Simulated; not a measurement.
# The substitutional impurity Br_S in ZnS (F-43m) at charge 0

Aim: the structure, spin and electronic states of Br_S in ZnS (F-43m) with charge 0. The model is a cell of 54 host atoms with 1 S taken out and 1 Br put in.

Main program and level: unnamed code; plane-wave PAW DFT, r2SCAN; relaxation and single points of a defect supercell.

**1. The structure**

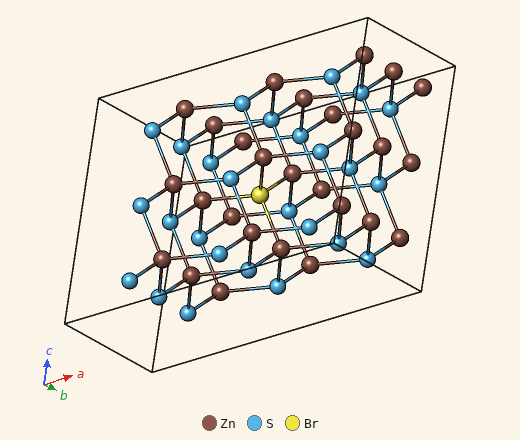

The cell as given, from a free direction (zinc brown, sulfur blue, bromine yellow).

The cell holds 54 atoms: 27 Zn, 26 S and 1 Br. Its edges and angles: a = 11.435 Å, b = 11.435 Å, c = 11.435 Å, α = 60.0°, β = 60.0°, γ = 60.0°. It derives from ZnS (space group F-43m). Nearest the centre at fractional (0.250, 0.583, 0.583): Br10 at 0.00 Å, Zn35 at 2.33 Å, Zn17 at 2.33 Å, Zn29 at 2.33 Å, Zn33 at 2.33 Å, S16 at 3.81 Å, S12 at 3.81 Å, S52 at 3.81 Å.

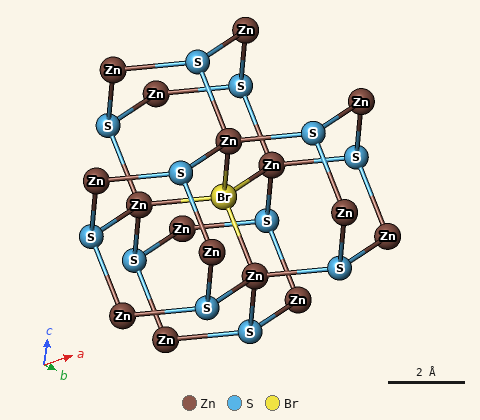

The atoms within 5 Å of the centre.

Screening for the image-charge correction: ε∞ = 6.09, ε0 = 9.21, computed on the host (DFPT, PBEsol, on the r2SCAN cell), and a cell off the functional's own equilibrium shifts the ionic part.

The cell's shortest repeat is 11.4 Å.

Spin is on, and the cell's moment is fixed at 1 μB.

**2. Relaxing the atoms, r2SCAN**

Random displacements of about 0.05 Å break the site symmetry at the start, so that the relaxation can reach a distorted minimum if there is one. Forces are taken at one point at (¼, ¼, ¼). The electron count is odd, so at least one spin is unpaired; this run locks the moment at 1 μB.

The input, q0_M1.relax/input.yaml:

```yaml
crystal:
  lattice:
    - [0.0, 8.08548368, 8.08548368]
    - [8.08548368, 0.0, 8.08548368]
    - [8.08548368, 8.08548368, 0.0]
  atoms:
    - { symbol: Zn, position: [0.0, 0.0, 0.0] }
    - { symbol: S, position: [0.25, 0.25, 0.25] }
    - { symbol: Zn, position: [0.0, 0.0, 0.33333333] }
    - { symbol: S, position: [0.25, 0.25, 0.58333333] }
    - { symbol: Zn, position: [0.0, 0.0, 0.66666667] }
    - { symbol: S, position: [0.25, 0.25, 0.91666667] }
    - { symbol: Zn, position: [0.0, 0.33333333, 0.0] }
    - { symbol: S, position: [0.25, 0.58333333, 0.25] }
    - { symbol: Zn, position: [0.0, 0.33333333, 0.33333333] }
    - { symbol: Br, position: [0.25, 0.58333333, 0.58333333] }
    - { symbol: Zn, position: [0.0, 0.33333333, 0.66666667] }
    - { symbol: S, position: [0.25, 0.58333333, 0.91666667] }
    - { symbol: Zn, position: [0.0, 0.66666667, 0.0] }
    - { symbol: S, position: [0.25, 0.91666667, 0.25] }
    - { symbol: Zn, position: [0.0, 0.66666667, 0.33333333] }
    - { symbol: S, position: [0.25, 0.91666667, 0.58333333] }
    - { symbol: Zn, position: [0.0, 0.66666667, 0.66666667] }
    - { symbol: S, position: [0.25, 0.91666667, 0.91666667] }
    - { symbol: Zn, position: [0.33333333, 0.0, 0.0] }
    - { symbol: S, position: [0.58333333, 0.25, 0.25] }
    - { symbol: Zn, position: [0.33333333, 0.0, 0.33333333] }
    - { symbol: S, position: [0.58333333, 0.25, 0.58333333] }
    - { symbol: Zn, position: [0.33333333, 0.0, 0.66666667] }
    - { symbol: S, position: [0.58333333, 0.25, 0.91666667] }
    - { symbol: Zn, position: [0.33333333, 0.33333333, 0.0] }
    - { symbol: S, position: [0.58333333, 0.58333333, 0.25] }
    - { symbol: Zn, position: [0.33333333, 0.33333333, 0.33333333] }
    - { symbol: S, position: [0.58333333, 0.58333333, 0.58333333] }
    - { symbol: Zn, position: [0.33333333, 0.33333333, 0.66666667] }
    - { symbol: S, position: [0.58333333, 0.58333333, 0.91666667] }
    - { symbol: Zn, position: [0.33333333, 0.66666667, 0.0] }
    - { symbol: S, position: [0.58333333, 0.91666667, 0.25] }
    - { symbol: Zn, position: [0.33333333, 0.66666667, 0.33333333] }
    - { symbol: S, position: [0.58333333, 0.91666667, 0.58333333] }
    - { symbol: Zn, position: [0.33333333, 0.66666667, 0.66666667] }
    - { symbol: S, position: [0.58333333, 0.91666667, 0.91666667] }
    - { symbol: Zn, position: [0.66666667, 0.0, 0.0] }
    - { symbol: S, position: [0.91666667, 0.25, 0.25] }
    - { symbol: Zn, position: [0.66666667, 0.0, 0.33333333] }
    - { symbol: S, position: [0.91666667, 0.25, 0.58333333] }
    - { symbol: Zn, position: [0.66666667, 0.0, 0.66666667] }
    - { symbol: S, position: [0.91666667, 0.25, 0.91666667] }
    - { symbol: Zn, position: [0.66666667, 0.33333333, 0.0] }
    - { symbol: S, position: [0.91666667, 0.58333333, 0.25] }
    - { symbol: Zn, position: [0.66666667, 0.33333333, 0.33333333] }
    - { symbol: S, position: [0.91666667, 0.58333333, 0.58333333] }
    - { symbol: Zn, position: [0.66666667, 0.33333333, 0.66666667] }
    - { symbol: S, position: [0.91666667, 0.58333333, 0.91666667] }
    - { symbol: Zn, position: [0.66666667, 0.66666667, 0.0] }
    - { symbol: S, position: [0.91666667, 0.91666667, 0.25] }
    - { symbol: Zn, position: [0.66666667, 0.66666667, 0.33333333] }
    - { symbol: S, position: [0.91666667, 0.91666667, 0.58333333] }
    - { symbol: Zn, position: [0.66666667, 0.66666667, 0.66666667] }
    - { symbol: S, position: [0.91666667, 0.91666667, 0.91666667] }
  host:
    repeats: [3, 3, 3]
    atoms:
      - { symbol: Zn, position: [0.0, 0.0, 0.0] }
      - { symbol: S, position: [0.75, 0.75, 0.75] }
basis:
  ecutwfc: 500
  xc_grid: 2
hamiltonian:
  xc: r2scan
  pseudopotentials: { kind: paw, paw: { folder: soft_1 } }
kpoints:
  mp_grid: { grid: [1, 1, 1], shift: [0.25, 0.25, 0.25] }
magnetization:
  spin_polarized: true
  initial_magnetization: 1
  spin_locking: { lock_magnetization: hard }
scf:
  occupations: { method: fixed }
  max_iter: 60
output:
  forces: true
  charged_corrections:
    epsilon: 6.09
    static_epsilon: 9.21
    defect_position: [0.25, 0.583333, 0.583333]
relax:
  f_tol: 0.02
  max_steps: 80
  random_displacement: { amplitude: 0.05, seed: 3107 }
checkpoint:
  write: "../q0_M1.relax.run"
  compress: false
  write_wavefunctions: true
  write_every: 100000
```

The run is started by

```console
$ dft run input.yaml --threads 4 --pin off --max-ram 15073MiB --backend cpu --events-out ev --progress --plain --runs-dir out
```

Numbers of over 12 decimals in the logs are rounded to 6 here.

The program printed:

```text
[... repeated set-up lines and file paths are left out, and long positions are rounded to six places ...]
Warning: This run holds its total moment fixed (magnetization.spin_locking.lock_magnetization: hard) and mixes its density by anderson or broyden (scf.mixing.algorithm, typed or taken by auto). [...]
Engine: dft, aarch64-unknown-linux-gnu
Pseudopotentials: kind: paw
Pseudopotential: Zn, paw, valence charge 12, recommended cutoff 500 eV (meta_gga), soft_1/Zn.paw
Pseudopotential: S, paw, valence charge 6, recommended cutoff 500 eV (meta_gga), soft_1/S.paw
Pseudopotential: Br, paw, valence charge 7, recommended cutoff 500 eV (meta_gga), soft_1/Br.paw
Functional definition: r2SCAN
  parameter k0 = 0.174
  parameter k1 = 0.065
  parameter a1 = 4.9479
  exchange = r2scan_x(k0 = k0, k1 = k1, a1 = a1)
  correlation = r2scan_c
Crystal: 54 atoms, lattice volume = 1057.178 Å³
Basis set: ecut = 500 eV, 26813 PW (Γ), exchange–correlation on 180×180×180 points (8 copies of the dense FFT grid, shifted against one another)
Bands: 298, of which v1, the nominal top of the filled ones, is band 244 counted from 1 (243 counted from 0)
Symmetry: 1 space group operations
k-points: 1
Non-local potential: Zn, projectors of the file, l = 0: 2, l = 1: 2, l = 2: 3, l = 3: 1
Non-local potential: S, projectors of the file, l = 0: 2, l = 1: 2, l = 2: 1
Non-local potential: Br, projectors of the file, l = 0: 2, l = 1: 2, l = 2: 2
PAW form: soft (Blöchl's): semilocal exchange-correlation on the pseudo side does not see the compensation charge
PAW frozen core: Zn, regenerated for the run's functional (the file was generated under x = pbe(κ = 0.804, μ = 0.219515), c = pbe(β = 0.066725))
PAW frozen core: S, regenerated for the run's functional (the file was generated under x = pbe(κ = 0.804, μ = 0.219515), c = pbe(β = 0.066725))
PAW frozen core: Br, regenerated for the run's functional (the file was generated under x = pbe(κ = 0.804, μ = 0.219515), c = pbe(β = 0.066725))
PAW one-centre angular grid: Zn, 590 points (default); XC on 160 Gauss nodes
PAW one-centre angular grid: S, 302 points (default); XC on 160 Gauss nodes
PAW one-centre angular grid: Br, 302 points (default); XC on 160 Gauss nodes
Initial density: superposition of atomic densities (chi_scale 0.1, normalization cell, long waves kept (reshape's long-wave potential 0.13 eV rms))
Starting moments: Σ|m| = 1 μB on 54 of 54 sites
Initial wavefunctions: pseudopotential atomic-orbital guess
Functional: x = r2scan, c = r2scan; τ floored in thin density (d = 2e-4 eV/Å³)
SCF iter   1: F=—  HF=-116188.000640 eV  |F-HF|=—  |Δ(HF+E_count)|=         —  Δρ=2.87e-2 (↑2.65e-2 ↓2.87e-2)  dr2=2.46e1  dr2_τ=1.17e-1  dr2_m=1.62e-2  M=1.000 μB ∫|m|=1.000 μB  β_m=1.20  ethr=3.10e-3  ⟨swp⟩=5.0  Hψ=2188  notcnv=0  defer=98
preconditioner: auto → Resta (q_TF=auto, 2.398 Å⁻¹)  ε∞=5.4  [insulator: Δε(μ)=0.782 eV  Ē_g=12.046 eV  n_scr=258 (ndim 8)  ℏωp=25.2 eV  f_vac=0.000  ε∞_Penn≈5.4]
spin=Collinear: Resta preconditioning applied to the charge; magnetization (m = ρ↑ − ρ↓) channel mixes plain (no charge-response kernel on spin).
SCF iter   2: F=—  HF=-116185.138524 eV  |F-HF|=—  |Δ(HF+E_count)|=    2.86e0  Δρ=1.59e-2 (↑1.59e-2 ↓1.58e-2)  dr2=1.04e1  dr2_τ=1.39e-2  dr2_m=2.50e-4  M=1.000 μB ∫|m|=1.028 μB  β_m=1.20  ethr=3.10e-3  ⟨swp⟩=3.0  Hψ=1096  notcnv=0  defer=98  κ⁻¹=1.0e0(r=1)
SCF iter   3: F=—  HF=-116183.910924 eV  |F-HF|=—  |Δ(HF+E_count)|=    1.23e0  Δρ=5.39e-3 (↑5.39e-3 ↓5.36e-3)  dr2=1.52e0  dr2_τ=4.52e-3  dr2_m=1.23e-3  M=1.000 μB ∫|m|=1.067 μB  β_m=1.20  ethr=2.13e-3  ⟨swp⟩=3.5  Hψ=1656  notcnv=0  defer=103  κ⁻¹=3.6e-2(r=2)
SCF iter   4: F=—  HF=-116183.777136 eV  |F-HF|=—  |Δ(HF+E_count)|=   1.34e-1  Δρ=2.61e-3 (↑2.37e-3 ↓2.61e-3)  dr2=2.27e-1  dr2_τ=1.49e-3  dr2_m=1.02e-3  M=1.000 μB ∫|m|=1.094 μB  β_m=1.20  ethr=3.13e-4  ⟨swp⟩=4.5  Hψ=1071  notcnv=0  defer=104  κ⁻¹=6.0e-3(r=3)
SCF iter   5: F=—  HF=-116183.809754 eV  |F-HF|=—  |Δ(HF+E_count)|=   3.26e-2  Δρ=1.56e-3 (↑1.56e-3 ↓1.46e-3)  dr2=9.09e-2  dr2_τ=3.60e-4  dr2_m=2.01e-4  M=1.000 μB ∫|m|=1.090 μB  β_m=1.20  ethr=4.66e-5  ⟨swp⟩=2.0  Hψ=826  notcnv=0  defer=105  κ⁻¹=2.8e-3(r=4)
SCF iter   6: F=—  HF=-116183.825839 eV  |F-HF|=—  |Δ(HF+E_count)|=   1.61e-2  Δρ=4.58e-4 (↑4.26e-4 ↓4.58e-4)  dr2=7.69e-3  dr2_τ=1.31e-4  dr2_m=1.01e-4  M=1.000 μB ∫|m|=1.095 μB  β_m=1.20  ethr=1.87e-5  ⟨swp⟩=3.5  Hψ=996  notcnv=0  defer=105  κ⁻¹=2.0e-4(r=5)
SCF iter   7: F=—  HF=-116183.826432 eV  |F-HF|=—  |Δ(HF+E_count)|=   5.92e-4  Δρ=3.61e-4 (↑3.61e-4 ↓3.53e-4)  dr2=3.75e-3  dr2_τ=4.87e-5  dr2_m=4.67e-6  M=1.000 μB ∫|m|=1.093 μB  β_m=1.20  ethr=1.58e-6  ⟨swp⟩=2.0  Hψ=1087  notcnv=0  defer=105  κ⁻¹=3.8e-5(r=6)
SCF iter   8: F=—  HF=-116183.827641 eV  |F-HF|=—  |Δ(HF+E_count)|=   1.21e-3  Δρ=1.24e-4 (↑1.24e-4 ↓9.95e-5)  dr2=5.48e-4  dr2_τ=4.48e-6  dr2_m=1.21e-5  M=1.000 μB ∫|m|=1.089 μB  β_m=1.20  ethr=7.71e-7  ⟨swp⟩=2.0  Hψ=991  notcnv=0  defer=105  κ⁻¹=7.2e-6(r=7)
SCF iter   9: F=—  HF=-116183.827904 eV  |F-HF|=—  |Δ(HF+E_count)|=   2.62e-4  Δρ=1.08e-4 (↑1.05e-4 ↓1.08e-4)  dr2=2.77e-4  dr2_τ=1.11e-6  dr2_m=8.27e-7  M=1.000 μB ∫|m|=1.090 μB  β_m=1.20  ethr=1.13e-7  ⟨swp⟩=2.0  Hψ=987  notcnv=0  defer=105  κ⁻¹=1.9e-6(r=8)
SCF iter  10: F=—  HF=-116183.827893 eV  |F-HF|=—  |Δ(HF+E_count)|=   1.09e-5  Δρ=5.06e-5 (↑5.06e-5 ↓4.58e-5)  dr2=7.10e-5  dr2_τ=3.17e-7  dr2_m=3.77e-7  M=1.000 μB ∫|m|=1.090 μB  β_m=1.20  ethr=5.68e-8  ⟨swp⟩=1.5  Hψ=501  notcnv=0  defer=105  κ⁻¹=1.1e-6(r=8)
SCF iter  11: F=—  HF=-116183.827828 eV  |F-HF|=—  |Δ(HF+E_count)|=   6.51e-5  Δρ=1.57e-5 (↑1.57e-5 ↓1.55e-5)  dr2=5.75e-6  dr2_τ=5.95e-8  dr2_m=9.87e-8  M=1.000 μB ∫|m|=1.090 μB  β_m=1.20  ethr=2.05e-9  ⟨swp⟩=3.0  Hψ=2507  notcnv=0  κ⁻¹=1.6e-6(r=8)
SCF iter  12: F=-116183.827839 eV  HF=-116183.827832 eV  |F-HF|=7.04e-6  |Δ(HF+E_count)|=   4.10e-6  Δρ=1.22e-5 (↑1.22e-5 ↓1.19e-5)  dr2=2.14e-6  dr2_τ=2.12e-8  dr2_m=2.66e-8  M=1.000 μB ∫|m|=1.090 μB  ethr=1.18e-9  ⟨swp⟩=3.0  Hψ=1578  notcnv=0
SCF 1 converged in 12 iterations: F = -116183.827839 eV  dr2 = 2.14e-6
  greatest PAW one-centre occupation: 0.984 electrons in one spin orbital (limit 2), on the Zn atom at site 28 (counted from 0), in its partial waves of l = 2
relax step   1: F+E_penalty+E_count = -116183.82783873 eV  Δ(F+E_penalty+E_count) = +0.000e0 eV  max|allowed force component| = 1.753e0 eV/Å  Δτ_max = 0.0000 Å  (12 SCF iters, dr2 threshold 1.00e-5 eV, accepted)
[... the SCF cycles and remarks between the steps are left out from here to the last step ...]
relax step   2: F+E_penalty+E_count = -116184.91067583 eV  Δ(F+E_penalty+E_count) = -1.083e0 eV  max|allowed force component| = 8.596e-1 eV/Å  Δτ_max = 0.1357 Å  (7 SCF iters, dr2 threshold 1.00e-4 eV, accepted)
relax step   3: F+E_penalty+E_count = -116185.31242622 eV  Δ(F+E_penalty+E_count) = -4.018e-1 eV  max|allowed force component| = 6.042e-2 eV/Å  Δτ_max = 0.1595 Å  (9 SCF iters, dr2 threshold 4.62e-5 eV, accepted)
relax step   4: F+E_penalty+E_count = -116185.31590283 eV  Δ(F+E_penalty+E_count) = -3.477e-3 eV  max|allowed force component| = 2.064e-2 eV/Å  Δτ_max = 0.0126 Å  (9 SCF iters, accepted)
SCF iter   1: F=—  HF=-116185.314763 eV  |F-HF|=—  |Δ(HF+E_count)|=         —  Δρ=1.01e-4 (↑8.99e-5 ↓1.01e-4)  dr2=2.38e-4  dr2_τ=2.36e-4  dr2_m=6.21e-7  M=1.000 μB ∫|m|=1.072 μB  β_m=1.20  ethr=5.89e-7  ⟨swp⟩=5.0  Hψ=1457  notcnv=0  defer=105
SCF iter   2: F=—  HF=-116185.315597 eV  |F-HF|=—  |Δ(HF+E_count)|=   8.34e-4  Δρ=6.67e-5 (↑6.67e-5 ↓6.51e-5)  dr2=7.72e-5  dr2_τ=3.82e-7  dr2_m=2.76e-8  M=1.000 μB ∫|m|=1.072 μB  β_m=1.20  ethr=4.89e-8  ⟨swp⟩=2.5  Hψ=1140  notcnv=0  defer=105  κ⁻¹=1.0e0(r=1)
SCF iter   3: F=—  HF=-116185.316248 eV  |F-HF|=—  |Δ(HF+E_count)|=   6.51e-4  Δρ=4.50e-5 (↑4.41e-5 ↓4.50e-5)  dr2=3.60e-5  dr2_τ=1.40e-7  dr2_m=6.35e-9  M=1.000 μB ∫|m|=1.072 μB  β_m=1.20  ethr=1.59e-8  ⟨swp⟩=1.5  Hψ=498  notcnv=0  defer=99  κ⁻¹=2.5e-2(r=2)
SCF iter   4: F=—  HF=-116185.316256 eV  |F-HF|=—  |Δ(HF+E_count)|=   7.86e-6  Δρ=7.16e-6 (↑7.11e-6 ↓7.16e-6)  dr2=3.09e-6  dr2_τ=5.34e-9  dr2_m=1.25e-8  M=1.000 μB ∫|m|=1.072 μB  β_m=1.20  ethr=7.40e-9  ⟨swp⟩=2.0  Hψ=930  notcnv=0  defer=99  κ⁻¹=7.6e-4(r=3)
SCF iter   5: F=—  HF=-116185.316256 eV  |F-HF|=—  |Δ(HF+E_count)|=   1.05e-7  Δρ=4.99e-6 (↑4.98e-6 ↓4.99e-6)  dr2=1.50e-6  dr2_τ=2.65e-9  dr2_m=2.98e-9  M=1.000 μB ∫|m|=1.072 μB  β_m=1.20  ethr=6.35e-10  ⟨swp⟩=2.0  Hψ=580  notcnv=0  defer=99  κ⁻¹=7.4e-4(r=4)
SCF iter   6: F=—  HF=-116185.316256 eV  |F-HF|=—  |Δ(HF+E_count)|=   2.27e-7  Δρ=1.44e-6 (↑1.23e-6 ↓1.44e-6)  dr2=9.94e-8  dr2_τ=7.47e-10  dr2_m=1.56e-9  M=1.000 μB ∫|m|=1.072 μB  β_m=1.20  ethr=2.05e-11  ⟨swp⟩=3.0  Hψ=2538  notcnv=0  κ⁻¹=1.1e-4(r=5)
SCF iter   7: F=-116185.316256 eV  HF=-116185.316256 eV  |F-HF|=7.84e-9  |Δ(HF+E_count)|=   8.48e-9  Δρ=1.02e-6 (↑1.02e-6 ↓9.72e-7)  dr2=4.89e-8  dr2_τ=1.13e-10  dr2_m=1.47e-10  M=1.000 μB ∫|m|=1.072 μB  ethr=2.04e-11  ⟨swp⟩=3.0  Hψ=1524  notcnv=0
SCF 5 converged in 7 iterations: F = -116185.316256 eV  dr2 = 4.89e-8
relax step   5: F+E_penalty+E_count = -116185.31625643 eV  Δ(F+E_penalty+E_count) = -3.536e-4 eV  max|allowed force component| = 6.822e-3 eV/Å  Δτ_max = 0.0029 Å  (7 SCF iters, accepted)
NSCF: frozen V_eff on 1 k-points
the band table was solved once a step of the walk had ended and its energy, with any forces and stress, was formed, with the checks that follow a solve (2687 applications of the Hamiltonian). They found nothing against the state; [...]
iter 1 solved again at ethr=1.00e-11 eV; its pass at ethr=3.10e-3 eV (dr2=4.88e-8 eV) is discarded
SCF iter   1: F=—  HF=-116185.316256 eV  |F-HF|=—  |Δ(HF+E_count)|=         —  Δρ=1.02e-6 (↑1.02e-6 ↓9.72e-7)  dr2=4.87e-8  dr2_τ=1.13e-10  dr2_m=1.47e-10  M=1.000 μB ∫|m|=1.072 μB  β_m=1.20  ethr=1.00e-11  ⟨swp⟩=1.0  Hψ=1656  notcnv=0
SCF iter   2: F=-116185.316256 eV  HF=-116185.316256 eV  |F-HF|=6.78e-9  |Δ(HF+E_count)|=   9.12e-9  Δρ=7.50e-7 (↑7.35e-7 ↓7.50e-7)  dr2=2.84e-8  dr2_τ=6.58e-11  dr2_m=5.73e-12  M=1.000 μB ∫|m|=1.072 μB  ethr=1.00e-11  ⟨swp⟩=3.0  Hψ=1127  notcnv=0
SCF 6 converged in 2 iterations: F = -116185.316256 eV  dr2 = 2.84e-8
NSCF: frozen V_eff on 1 k-points
the band table was solved once a step of the walk had ended and its energy, with any forces and stress, was formed, with the checks that follow a solve (1827 applications of the Hamiltonian). They found nothing against the state; [...]
SCF converged after 2 iterations
Stability not checked: this state was not tested for a lower state beside it, because the mixer in use, unlike msr1, does not test its closes by its own steps (another_mixer; see scf.mixing.algorithm and scf.lower_state_search)
Magnetization: 1.0000 μB (244.0000 up, 243.0000 down)
Absolute magnetization: 1.0875 μB (∫|ρ↑−ρ↓|, with the PAW one-centre terms)
Spin contamination: 0.0003 ħ² per cell (⟨S²⟩ above its minimum at these occupations)
Per-site moments (μB) at R_I (Å): [(0.00534316, 0.958469), (0.012904, 0.956294), (0.00648233, 0.954161), [... 51 left out ...]
Free energy (F): -116185.316256 eV
Harris-Foulkes:  -116185.316256 eV  (|F-HF|=6.78e-9)
Internal energy: -116185.316256 eV  (E = F + TS)
E sigma→0 (E₀):  -116185.316256 eV
Fermi energy:    8.721316 (↑ 8.721316, ↓ 5.588154) eV
--- Per-component energies (eV) ---
  E_band       = -18.048816
  E_kinetic    = 6843.285046
  E_local      = -61408.465203  (includes V_loc(G=0)·N_el)
  E_nonlocal   = 23260.792377
  E_hartree    = 23488.662250
  E_xc         = -4260.503541
  E_vxc        = -3828.788652  (∫ρ·V_xc dr)
  E_paw        = -70120.441149  (= ΣΔE_a)
  E_vpaw       = -12047.873969  (= ΣTr[D̂ρ^β])
  E_aug_tail   = 0.001883  (compensation charges beyond the density's cutoff)
  E_vtau       = 185.676295  (kinetic-family band-sum trace: ∫τ·v_τ [+ j·A + Jᵃ·Aᵃ] dr)
  E_ewald      = -33980.705137
  E_core_change = -7.942783  (= ΣΔE_core)
  E_smearing   = -0.000000  (= −TS)
  E_closure    = -0.000000  (closes the sum)
  Σ components = -116185.316256   (vs F -116185.316256, Δ=0.00e0)
--- Forces (eV/Å), atoms counted from 1 ---
  atom   1  Zn    -0.00151831     0.00151398     0.00084171
  atom   2  S      0.00211831    -0.00130656     0.00054881
  [... 7 atoms left out ...]
  atom  10  Br    -0.00040305     0.00183617     0.00298698
  [... 1 atom left out ...]
  atom  12  S     -0.00067903     0.00220988     0.00203575
  [... 3 atoms left out ...]
  atom  16  S      0.00331437     0.00565174     0.00165420
  atom  17  Zn     0.00122135    -0.00422556    -0.00269471
  [... 10 atoms left out ...]
  atom  28  S      0.00088534     0.00218375    -0.00029533
  atom  29  Zn    -0.00200392    -0.00111045    -0.00051771
  [... 3 atoms left out ...]
  atom  33  Zn     0.00090401     0.00310045    -0.00368986
  [... 1 atom left out ...]
  atom  35  Zn    -0.00035421    -0.00672026    -0.00290092
  [... 12 atoms left out ...]
  atom  48  S     -0.00161333    -0.00099967    -0.00029929
  [... 3 atoms left out ...]
  atom  52  S      0.00035708    -0.00040721    -0.00020450
  [... 2 atoms left out ...]
  max |Σ_I F_I| component: 5.83e-4 eV/Å
--- Band table (eV) ---
  k-point 0 ↑: bands = ["-10.1580", "-8.0029", "-7.6398", "-7.4712", [... 290 left out ...] "12.9293", "12.9294", "12.9475", "13.0382"]
  k-point 0 ↓: bands = ["-10.1421", "-7.9810", "-7.6172", "-7.4485", [... 290 left out ...] "12.9628", "12.9629", "12.9806", "13.0666"]
--- Relaxed structure (5 steps of the walk, 5 accepted, 0 SCFs on fresh bases) ---
  F+E_penalty+E_count = -116185.31625643 eV   max|allowed force component| = 6.822e-3 eV/Å
  atoms:
    - { symbol: Zn, position: [0.000294, -0.000861, -0.000543] }
    - { symbol: S, position: [0.250144, 0.249476, 0.249842] }
    [... 7 atoms left out ...]
    - { symbol: Br, position: [0.250901, 0.583189, 0.583472] }
    [... 1 atom left out ...]
    - { symbol: S, position: [0.249306, 0.581586, 0.919422] }
    [... 3 atoms left out ...]
    - { symbol: S, position: [0.249324, 0.919019, 0.582030] }
    - { symbol: Zn, position: [-0.029931, 0.675908, 0.676290] }
    [... 10 atoms left out ...]
    - { symbol: S, position: [0.586836, 0.581601, 0.581992] }
    - { symbol: Zn, position: [0.343614, 0.302205, 0.676352] }
    [... 3 atoms left out ...]
    - { symbol: Zn, position: [0.343753, 0.676122, 0.302229] }
    [... 1 atom left out ...]
    - { symbol: Zn, position: [0.343728, 0.675839, 0.676290] }
    [... 12 atoms left out ...]
    - { symbol: S, position: [0.916574, 0.581701, 0.919274] }
    [... 3 atoms left out ...]
    - { symbol: S, position: [0.916550, 0.918911, 0.582096] }
    [... 2 atoms left out ...]
```

Wall time 6.2 min (4 threads of Arm Neoverse V1, shared host); peak memory 4.9 GiB; 24 min of CPU time.

(Continued in part 2 of 2.)

[Logs are printed without paths, hosts, clocks, repeated set-up lines and the standing remarks that a program may print on its own settings, such as how far it seeks lower states.]

[Hosts, paths, dates, database ids (printed as entryN), source tags and the programs' standing remarks are cut or masked in the printed files.]

[A defect's name tells the site on which it was built; relaxed atoms can leave that site.]

[For some hosts the program warned that the k-mesh of the response run may be too coarse for force constants and the static dielectric constant; such warnings are not shown here.]
